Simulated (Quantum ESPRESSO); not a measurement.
# How the atoms sit in Al₂CoO₄

Al₂CoO₄ in the cubic space group Fd3̄m; a = 8.005 Å. This is the relaxed structure, by LDA+U in Quantum ESPRESSO.

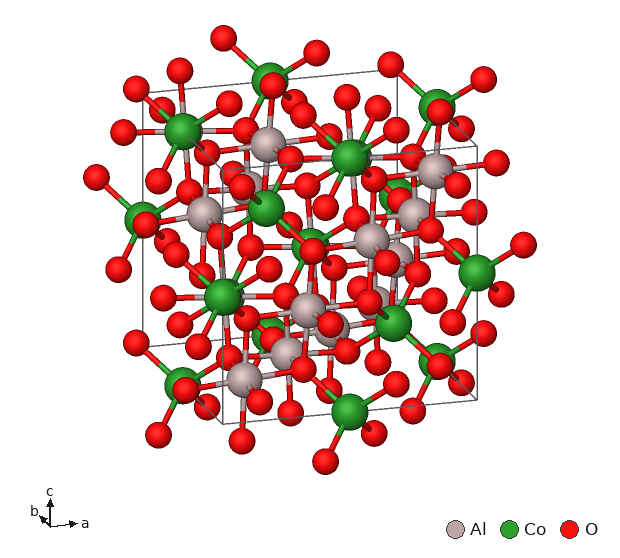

The frame is the conventional cell. Atoms beyond the cell are drawn where they complete the neighbours of those inside.

**How many O atoms surround each Al, and how are they arranged?** Six O, at the corners of a distorted octahedron, 1.89 Å away.

**By how many O atoms is Co surrounded, and in which shape?** Four O, at the corners of a regular tetrahedron, 1.93 Å away.

**And seen from O: to which atoms is it bound?** To three Al and one Co.

Measured cost: 10 min on 4 MPI ranks of Arm Neoverse V1, shared host (Quantum ESPRESSO's pw.x, cell relaxation, LDA+U, spin-polarised, Al2CoO4, 14 atoms, k-mesh 4×4×4, cutoff 1306.1 eV).

[This study's Quantum ESPRESSO runs used version 7.5.]
